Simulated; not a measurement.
# La₂NiO₄: which moments are parallel?

La₂NiO₄ (space group I4/mmm, No. 139). Collinear spins, PBEsol+U. Red arrows stand for moments up, blue ones for moments down; the arrows' direction in space is only a way to draw them. Other atoms are drawn small. Thin lines mark a cell that repeats in the calculation.

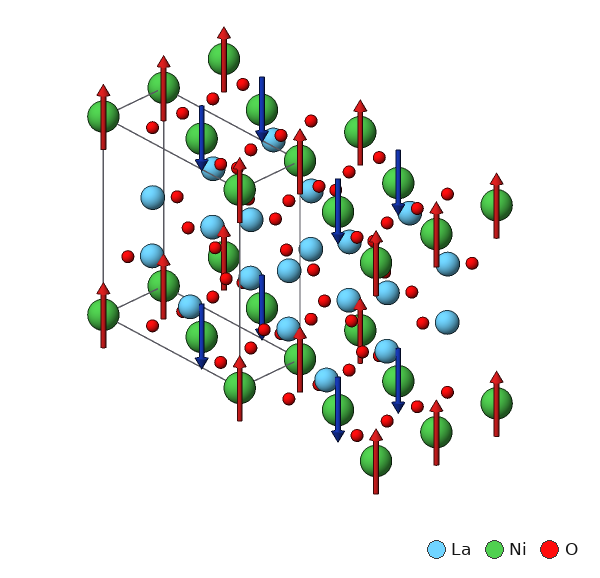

The Ni atoms carry 1.48 μB each, as the program attributes them to the atoms. Counted once each, as many moments point up as down, so the order is antiferromagnetic; the picture shows some atoms more than once. Seen from any one Ni atom, all four Ni at 3.88 Å are antiparallel; all four Ni at 5.48 Å are parallel; of the 8 Ni at 6.91 Å, 4 are parallel and 4 antiparallel. One run doesn't tell whether another order has a lower energy.

Measured cost: 48 s on 4 threads of Arm Neoverse V2, shared host (SCF, PBEsol+U, spin-polarised, La2NiO4, 14 atoms, k-mesh 10×10×5, cutoff 420 eV).
